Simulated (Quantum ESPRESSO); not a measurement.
# KMnAs: which magnetic order is lowest, part 2 of 2

Aim: find out which collinear order of KMnAs costs least.

Quantum ESPRESSO 7.5; PBEsol; plane waves with GBRV 1.5 PBEsol potentials, no spin-orbit coupling.

So far, absolute magnetization (μB): step 2 (run 1, typed as ferro ++) 8.5.

## 3. Start 2: antiferro q=(0,1/2,0) +−+−

This order needs a doubled cell of 12 atoms. The wavevector q is in fractions of the reciprocal vectors of the crystal's primitive cell, as the cells of these inputs are built from it; moments change sign between cells as cos(2π q·R).

The input, pw.in:

```
&CONTROL
  calculation = 'scf'
  prefix = 'pwscf'
  outdir = './tmp'
  pseudo_dir = './pseudo'
  disk_io = 'nowf'
/
&SYSTEM
  ibrav = 0
  celldm(1) = 8
  nat = 12
  ntyp = 4
  ecutwfc = 40
  ecutrho = 280
  nbnd = 74
  occupations = 'smearing'
  smearing = 'fd'
  degauss = 0.00367493
  nspin = 2
  starting_magnetization(1) = 0
  starting_magnetization(2) = 0.2333
  starting_magnetization(3) = -0.2333
  starting_magnetization(4) = 0
/
&ELECTRONS
  conv_thr = 2.4d-08
  electron_maxstep = 150
  mixing_beta = 0.3
/
ATOMIC_SPECIES
K      39.0983 k_pbesol_v1.4.uspp.F.UPF
Mn1    54.9380 mn_pbesol_v1.5.uspp.F.UPF
Mn2    54.9380 mn_pbesol_v1.5.uspp.F.UPF
As     74.9216 as_pbesol_v1.uspp.F.UPF
CELL_PARAMETERS alat
   1.0327039104112    0.0000000000000    0.0000000000000
   0.0000000000000    2.0654078208223    0.0000000000000
   0.0000000000000    0.0000000000000    1.8837335668688
ATOMIC_POSITIONS crystal
K       0.5000000000    0.0000000000    0.6528580000
K       0.5000000000    0.5000000000    0.6528580000
K       0.0000000000    0.2500000000    0.3471420000
K       0.0000000000    0.7500000000    0.3471420000
Mn1     0.5000000000    0.2500000000    0.0000000000
Mn2     0.5000000000    0.7500000000    0.0000000000
Mn1     0.0000000000    0.0000000000    0.0000000000
Mn2     0.0000000000    0.5000000000    0.0000000000
As      0.5000000000    0.0000000000    0.1707350000
As      0.5000000000    0.5000000000    0.1707350000
As      0.0000000000    0.2500000000    0.8292650000
As      0.0000000000    0.7500000000    0.8292650000
K_POINTS automatic
8 4 6 0 0 0
```

Run with:

```bash
$ OMP_NUM_THREADS=1 mpirun -n 4 pw.x -nk 4 -in pw.in > pw.out
```

Output:

```text
[banner, memory and clock lines left out]
Program PWSCF v.7.5 starts

     Message from routine setup:
     using ibrav=0 with symmetry is DISCOURAGED, use correct ibrav instead

     bravais-lattice index     =            0
     lattice parameter (alat)  =       8.0000  a.u.
     unit-cell volume          =    2057.1742 (a.u.)^3
     number of atoms/cell      =           12
     number of atomic types    =            4
     number of electrons       =       116.00
     number of Kohn-Sham states=           74
     kinetic-energy cutoff     =      40.0000  Ry
     charge density cutoff     =     280.0000  Ry
     scf convergence threshold =      2.4E-08
     mixing beta               =       0.3000
     number of iterations used =            8  plain     mixing
     Exchange-correlation= SLA  PW   PSX  PSC
                           (   1   4  10   8   0   0   0)

     celldm(1)=   8.000000  celldm(2)=   0.000000  celldm(3)=   0.000000
     celldm(4)=   0.000000  celldm(5)=   0.000000  celldm(6)=   0.000000

     crystal axes: (cart. coord. in units of alat)
               a(1) = (   1.032704   0.000000   0.000000 )
               a(2) = (   0.000000   2.065408   0.000000 )
               a(3) = (   0.000000   0.000000   1.883734 )

     reciprocal axes: (cart. coord. in units 2 pi/alat)
               b(1) = (  0.968332  0.000000  0.000000 )
               b(2) = (  0.000000  0.484166  0.000000 )
               b(3) = (  0.000000  0.000000  0.530861 )

     PseudoPot. # 1 for K  read from file:
     k_pbesol_v1.4.uspp.F.UPF
     Pseudo is Ultrasoft + core correction, Zval =  9.0

     PseudoPot. # 2 for Mn read from file:
     mn_pbesol_v1.5.uspp.F.UPF
     Pseudo is Ultrasoft + core correction, Zval = 15.0

     PseudoPot. # 3 for Mn read from file:
     mn_pbesol_v1.5.uspp.F.UPF
     Pseudo is Ultrasoft + core correction, Zval = 15.0

     PseudoPot. # 4 for As read from file:
     as_pbesol_v1.uspp.F.UPF
     Pseudo is Ultrasoft + core correction, Zval =  5.0

     atomic species   valence    mass     pseudopotential
     K                 9.00    39.09830     K ( 1.00)
     Mn1              15.00    54.93800     Mn( 1.00)
     Mn2              15.00    54.93800     Mn( 1.00)
     As                5.00    74.92160     As( 1.00)

     Starting magnetic structure
     atomic species   magnetization
     K               0.000
     Mn1             0.233
     Mn2            -0.233
     As              0.000

      4 Sym. Ops., with inversion, found ( 2 have fractional translation)

   Cartesian axes

     site n.     atom                  positions (alat units)
         1        K      tau(   1) = (   0.5163520   0.0000000   1.2298105  )
         2        K      tau(   2) = (   0.5163520   1.0327039   1.2298105  )
         3        K      tau(   3) = (   0.0000000   0.5163520   0.6539230  )
         4        K      tau(   4) = (   0.0000000   1.5490559   0.6539230  )
         5        Mn1    tau(   5) = (   0.5163520   0.5163520   0.0000000  )
         6        Mn2    tau(   6) = (   0.5163520   1.5490559   0.0000000  )
         7        Mn1    tau(   7) = (   0.0000000   0.0000000   0.0000000  )
         8        Mn2    tau(   8) = (   0.0000000   1.0327039   0.0000000  )
         9        As     tau(   9) = (   0.5163520   0.0000000   0.3216193  )
        10        As     tau(  10) = (   0.5163520   1.0327039   0.3216193  )
        11        As     tau(  11) = (   0.0000000   0.5163520   1.5621143  )
        12        As     tau(  12) = (   0.0000000   1.5490559   1.5621143  )

     number of k points=    70  Fermi-Dirac smearing, width (Ry)=  0.0037
                       cart. coord. in units 2pi/alat
        k(    1) = (   0.0000000   0.0000000   0.0000000), wk =   0.0052083
        k(    2) = (   0.0000000   0.0000000   0.0884768), wk =   0.0104167
        k(    3) = (   0.0000000   0.0000000   0.1769535), wk =   0.0104167
        k(    4) = (   0.0000000   0.0000000  -0.2654303), wk =   0.0052083
        k(    5) = (   0.0000000   0.1210415   0.0000000), wk =   0.0104167
        [... 65 further k-points ...]

     Dense  grid:   162669 G-vectors     FFT dimensions: (  48,  96,  81)

     Smooth grid:    70267 G-vectors     FFT dimensions: (  36,  72,  64)

     Check: negative core charge=   -0.000018
     Generating pointlists ...
     new r_m :   0.3309 (alat units)  2.6475 (a.u.) for type    1
     new r_m :   0.2509 (alat units)  2.0075 (a.u.) for type    2
     new r_m :   0.2509 (alat units)  2.0075 (a.u.) for type    3
     new r_m :   0.2509 (alat units)  2.0075 (a.u.) for type    4

     Initial potential from superposition of free atoms

     starting charge     111.9841, renormalised to     116.0000
     Starting wfcs are  100 randomized atomic wfcs

     Self-consistent Calculation

     iteration #  1     ecut=    40.00 Ry     beta= 0.30
     Davidson diagonalization with overlap
     ethr =  1.00E-02,  avg # of iterations =  4.8

     total energy              =   -1225.74340553 Ry
     estimated scf accuracy    <      18.10884378 Ry

     total magnetization       =    -0.04 Bohr mag/cell
     absolute magnetization    =    10.85 Bohr mag/cell

     iteration #  2     ecut=    40.00 Ry     beta= 0.30
     Davidson diagonalization with overlap
     ethr =  1.00E-02,  avg # of iterations =  5.0

     total energy              =   -1226.74493686 Ry
     estimated scf accuracy    <      59.79193584 Ry

     total magnetization       =    -0.00 Bohr mag/cell
     absolute magnetization    =     2.02 Bohr mag/cell

     [... further iterations left out ...]

     iteration # 18     ecut=    40.00 Ry     beta= 0.30
     Davidson diagonalization with overlap
     ethr =  7.32E-11,  avg # of iterations =  1.6

     negative rho (up, down):  4.601E-04 4.601E-04

     total energy              =   -1232.14500215 Ry
     estimated scf accuracy    <       0.00000003 Ry

     total magnetization       =     0.00 Bohr mag/cell
     absolute magnetization    =    17.02 Bohr mag/cell

     iteration # 19     ecut=    40.00 Ry     beta= 0.30
     Davidson diagonalization with overlap
     ethr =  2.89E-11,  avg # of iterations =  4.5

     negative rho (up, down):  4.602E-04 4.602E-04

     Magnetic moment per site  (integrated on atomic sphere of radius R)
     atom   1 (R=0.331)  charge=  8.0635  magn= -0.0000
     atom   2 (R=0.331)  charge=  8.0635  magn=  0.0000
     atom   3 (R=0.331)  charge=  8.0635  magn= -0.0000
     atom   4 (R=0.331)  charge=  8.0635  magn=  0.0000
     atom   5 (R=0.251)  charge= 13.2643  magn=  3.7443
     atom   6 (R=0.251)  charge= 13.2643  magn= -3.7443
     atom   7 (R=0.251)  charge= 13.2643  magn=  3.7443
     atom   8 (R=0.251)  charge= 13.2643  magn= -3.7443
     atom   9 (R=0.251)  charge=  3.0193  magn=  0.0039
     atom  10 (R=0.251)  charge=  3.0193  magn= -0.0039
     atom  11 (R=0.251)  charge=  3.0193  magn=  0.0039
     atom  12 (R=0.251)  charge=  3.0193  magn= -0.0039

     End of self-consistent calculation

     Number of k-points >= 100: set verbosity='high' to print the bands.

     the Fermi energy is     7.2396 ev

!    total energy              =   -1232.14500217 Ry
     estimated scf accuracy    <          9.4E-09 Ry
     smearing contrib. (-TS)   =      -0.00184305 Ry
     internal energy E=F+TS    =   -1232.14315912 Ry

     The total energy is F=E-TS. E is the sum of the following terms:
     one-electron contribution =    -938.40812273 Ry
     hartree contribution      =     498.96203121 Ry
     xc contribution           =    -266.59255225 Ry
     ewald contribution        =    -526.10451535 Ry

     total magnetization       =    -0.00 Bohr mag/cell
     absolute magnetization    =    17.02 Bohr mag/cell

     convergence has been achieved in  19 iterations
```

The job ended after 18 min (4 MPI ranks of Intel Xeon at 2.70GHz, shared host; peak memory 2.6 GiB; 70 min of CPU time).

Spin moment in the atom's sphere by atom:

| atom | spin moment in the atom's sphere (μB) |
| --- | --- |
| K1 | 0.00 |
| K2 | 0.00 |
| K3 | 0.00 |
| K4 | 0.00 |
| Mn5 | 3.74 |
| Mn6 | -3.74 |
| Mn7 | 3.74 |
| Mn8 | -3.74 |
| As9 | 0.00 |
| As10 | 0.00 |
| As11 | 0.00 |
| As12 | 0.00 |

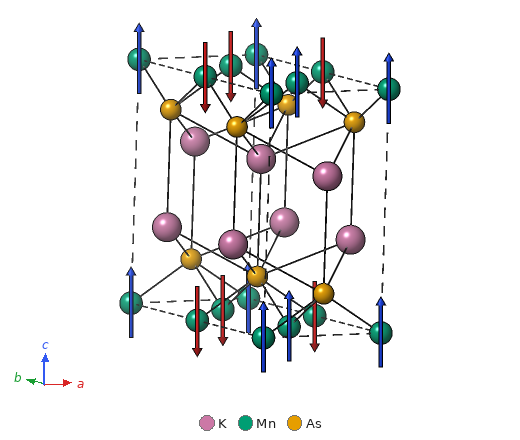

Spin moment in the atom's sphere as arrows, the longest 3.74 μB. Up and down stand for the sign. Arrows give size and sign along the axis of quantisation, drawn up and down the page. The two directions have two colours. Some periodic images of atoms are drawn too.

Numbers from this step:

| Quantity | Value |
| --- | --- |
| smearing term TS | 0.02508 eV |
| magnetization | 0 μB |
| absolute magnetization | 17.02 μB |
| final state | antiferromagnetic |

## 4. Run 3, typed as antiferro +−

The input, pw.in:

```
&CONTROL
  calculation = 'scf'
  prefix = 'pwscf'
  outdir = './tmp'
  pseudo_dir = './pseudo'
  disk_io = 'nowf'
/
&SYSTEM
  ibrav = 0
  celldm(1) = 8
  nat = 6
  ntyp = 4
  ecutwfc = 40
  ecutrho = 280
  nbnd = 39
  occupations = 'smearing'
  smearing = 'fd'
  degauss = 0.00367493
  nspin = 2
  starting_magnetization(1) = 0
  starting_magnetization(2) = 0.2333
  starting_magnetization(3) = -0.2333
  starting_magnetization(4) = 0
/
&ELECTRONS
  conv_thr = 1.2d-08
  electron_maxstep = 150
  mixing_beta = 0.3
/
ATOMIC_SPECIES
K      39.0983 k_pbesol_v1.4.uspp.F.UPF
Mn1    54.9380 mn_pbesol_v1.5.uspp.F.UPF
Mn2    54.9380 mn_pbesol_v1.5.uspp.F.UPF
As     74.9216 as_pbesol_v1.uspp.F.UPF
CELL_PARAMETERS alat
   1.0327039104112    0.0000000000000    0.0000000000000
   0.0000000000000    1.0327039104112    0.0000000000000
   0.0000000000000    0.0000000000000    1.8837335668688
ATOMIC_POSITIONS crystal
K       0.5000000000    0.0000000000    0.6528580000
K       0.0000000000    0.5000000000    0.3471420000
Mn1     0.5000000000    0.5000000000    0.0000000000
Mn2     0.0000000000    0.0000000000    0.0000000000
As      0.5000000000    0.0000000000    0.1707350000
As      0.0000000000    0.5000000000    0.8292650000
K_POINTS automatic
8 8 6 0 0 0
```

Output:

```text
     [... lines left out ...]
Program PWSCF v.7.5 starts
     [... lines left out ...]
     number of atoms/cell      =            6
     [... lines left out ...]
     number of electrons       =        58.00
     number of Kohn-Sham states=           39
     kinetic-energy cutoff     =      40.0000  Ry
     charge density cutoff     =     280.0000  Ry
     scf convergence threshold =      1.2E-08
     [... lines left out ...]
      8 Sym. Ops. (no inversion) found
     [... lines left out ...]
     number of k points=    60  Fermi-Dirac smearing, width (Ry)=  0.0037
     [... lines left out ...]
     iteration # 17     ecut=    40.00 Ry     beta= 0.30
     [... lines left out ...]
     Magnetic moment per site  (integrated on atomic sphere of radius R)
     atom   1 (R=0.331)  charge=  8.0615  magn= -0.0000
     atom   2 (R=0.331)  charge=  8.0615  magn= -0.0000
     atom   3 (R=0.251)  charge= 13.2655  magn=  3.6911
     atom   4 (R=0.251)  charge= 13.2648  magn= -3.6910
     atom   5 (R=0.251)  charge=  3.0177  magn=  0.0000
     atom   6 (R=0.251)  charge=  3.0177  magn=  0.0000
     [... lines left out ...]
     the Fermi energy is     7.1934 ev
!    total energy              =    -616.10153523 Ry
     estimated scf accuracy    <       0.00000001 Ry
     smearing contrib. (-TS)   =      -0.00000461 Ry
     [... lines left out ...]
     total magnetization       =    -0.00 Bohr mag/cell
     absolute magnetization    =     8.30 Bohr mag/cell
     convergence has been achieved in  17 iterations
```

Wall time 3.1 min (4 MPI ranks); peak memory 0.99 GiB.

Spin moment in the atom's sphere by atom:

| atom | spin moment in the atom's sphere (μB) |
| --- | --- |
| K1 | 0.00 |
| K2 | 0.00 |
| Mn3 | 3.69 |
| Mn4 | -3.69 |
| As5 | 0.00 |
| As6 | 0.00 |

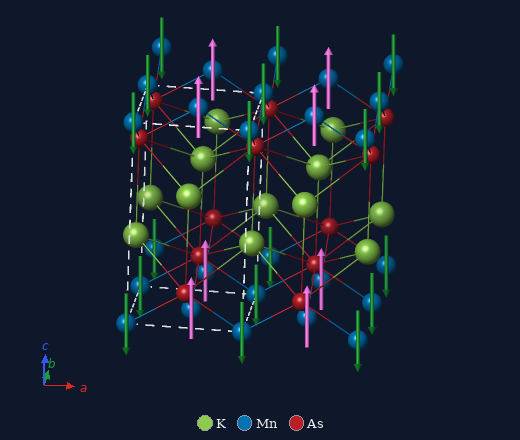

Spin moment in the atom's sphere as arrows, the longest 3.69 μB. Up and down stand for the sign. Arrows give size and sign along the axis of quantisation, drawn up and down the page. The two directions have two colours. 2×2×1 cells are drawn. Some periodic images of atoms are drawn too.

This step gave:

| Quantity | Value |
| --- | --- |
| smearing term TS | 6.27e-5 eV |
| magnetization | 0 μB |
| absolute magnetization | 8.299 μB |
| final state | antiferromagnetic |

## 5. Start 4: antiferro q=(1/2,1/2,0) +−+−

This order needs a doubled cell of 12 atoms.

The input, pw.in:

```
&CONTROL
  calculation = 'scf'
  prefix = 'pwscf'
  outdir = './tmp'
  pseudo_dir = './pseudo'
  disk_io = 'nowf'
/
&SYSTEM
  ibrav = 0
  celldm(1) = 8
  nat = 12
  ntyp = 4
  ecutwfc = 40
  ecutrho = 280
  nbnd = 74
  occupations = 'smearing'
  smearing = 'fd'
  degauss = 0.00367493
  nspin = 2
  starting_magnetization(1) = 0
  starting_magnetization(2) = 0.2333
  starting_magnetization(3) = -0.2333
  starting_magnetization(4) = 0
/
&ELECTRONS
  conv_thr = 2.4d-08
  electron_maxstep = 150
  mixing_beta = 0.3
/
ATOMIC_SPECIES
K      39.0983 k_pbesol_v1.4.uspp.F.UPF
Mn1    54.9380 mn_pbesol_v1.5.uspp.F.UPF
Mn2    54.9380 mn_pbesol_v1.5.uspp.F.UPF
As     74.9216 as_pbesol_v1.uspp.F.UPF
CELL_PARAMETERS alat
   2.0654078208223    0.0000000000000    0.0000000000000
   1.0327039104112    1.0327039104112    0.0000000000000
   0.0000000000000    0.0000000000000    1.8837335668688
ATOMIC_POSITIONS crystal
K       0.2500000000    0.0000000000    0.6528580000
K       0.7500000000    0.0000000000    0.6528580000
K       0.7500000000    0.5000000000    0.3471420000
K       0.2500000000    0.5000000000    0.3471420000
Mn1     0.0000000000    0.5000000000    0.0000000000
Mn2     0.5000000000    0.5000000000    0.0000000000
Mn1     0.0000000000    0.0000000000    0.0000000000
Mn2     0.5000000000    0.0000000000    0.0000000000
As      0.2500000000    0.0000000000    0.1707350000
As      0.7500000000    0.0000000000    0.1707350000
As      0.7500000000    0.5000000000    0.8292650000
As      0.2500000000    0.5000000000    0.8292650000
K_POINTS automatic
4 8 6 0 0 0
```

Output:

```text
     [... lines left out ...]
Program PWSCF v.7.5 starts
     [... lines left out ...]
     number of atoms/cell      =           12
     [... lines left out ...]
     number of electrons       =       116.00
     number of Kohn-Sham states=           74
     kinetic-energy cutoff     =      40.0000  Ry
     charge density cutoff     =     280.0000  Ry
     scf convergence threshold =      2.4E-08
     [... lines left out ...]
      8 Sym. Ops., with inversion, found ( 4 have fractional translation)
     [... lines left out ...]
     number of k points=    52  Fermi-Dirac smearing, width (Ry)=  0.0037
     [... lines left out ...]
     iteration # 18     ecut=    40.00 Ry     beta= 0.30
     [... lines left out ...]
     Magnetic moment per site  (integrated on atomic sphere of radius R)
     atom   1 (R=0.331)  charge=  8.0625  magn=  0.0000
     atom   2 (R=0.331)  charge=  8.0625  magn=  0.0000
     atom   3 (R=0.331)  charge=  8.0625  magn=  0.0000
     atom   4 (R=0.331)  charge=  8.0625  magn=  0.0000
     atom   5 (R=0.251)  charge= 13.2690  magn=  3.7089
     atom   6 (R=0.251)  charge= 13.2690  magn= -3.7089
     atom   7 (R=0.251)  charge= 13.2690  magn=  3.7089
     atom   8 (R=0.251)  charge= 13.2690  magn= -3.7089
     atom   9 (R=0.251)  charge=  3.0200  magn=  0.0000
     atom  10 (R=0.251)  charge=  3.0200  magn=  0.0000
     atom  11 (R=0.251)  charge=  3.0200  magn=  0.0000
     atom  12 (R=0.251)  charge=  3.0200  magn=  0.0000
     [... lines left out ...]
     the Fermi energy is     7.1789 ev
!    total energy              =   -1232.16436645 Ry
     estimated scf accuracy    <       0.00000002 Ry
     smearing contrib. (-TS)   =      -0.00004666 Ry
     [... lines left out ...]
     total magnetization       =     0.00 Bohr mag/cell
     absolute magnetization    =    16.55 Bohr mag/cell
     convergence has been achieved in  18 iterations
```

The job ended after 15 min (4 MPI ranks; peak memory 2.3 GiB).

Read from the output:

```
smearing term TS       : 6.35e-4 eV
magnetization          : 0 μB
absolute magnetization : 16.55 μB
final state            : antiferromagnetic
largest moment         : 3.709 μB
```

## 6. Ranking

An order is kept where moments of 0.15 μB or more survive with the typed signs; meshes match where a doubled cell samples the same k points as the first cell.

Orders:

| start | final state | typed order kept | energy over the lowest (meV a seeded atom) | largest site moment (μB) | net moment (μB a cell of the first run) | mesh matched | CPU time (s) |
| --- | --- | --- | --- | --- | --- | --- | --- |
| ferro ++ | ferromagnetic | yes | 416.8 | 3.652 | 8.185 | yes | 687.6 |
| antiferro q=(0,1/2,0) +-+- | antiferromagnetic | yes | 197.5 | 3.744 | 0 | yes | 4214 |
| antiferro +- | antiferromagnetic | yes | 0 | 3.691 | 0 | yes | 747 |
| antiferro q=(1/2,1/2,0) +-+- | antiferromagnetic | yes | 131.6 | 3.709 | 0 | yes | 3585 |

## 7. Results

| Quantity | Value |
| --- | --- |
| lowest state found | antiferromagnetic (from antiferro +-) |
| largest site moment | 3.69 μB |
| next state with moments | antiferromagnetic, 132 meV a seeded atom higher |

In words: Only these 4 starts were compared; other wavevectors, canted and longer-period orders were not.

[Logs and program files are shortened in this print: banners, set-up blocks, solver, clock and traceback lines can be left out without a mark of their own.]

[Logs are printed without paths, hosts, clocks, repeated set-up lines and the standing remarks that a program may print on its own settings, such as how far it seeks lower states.]

[Hosts, paths, dates, database ids (printed as entryN), source tags and the programs' standing remarks are cut or masked in the printed files.]

[Where a cell is said to come from a database of computed structures, the database is the Materials Project.]
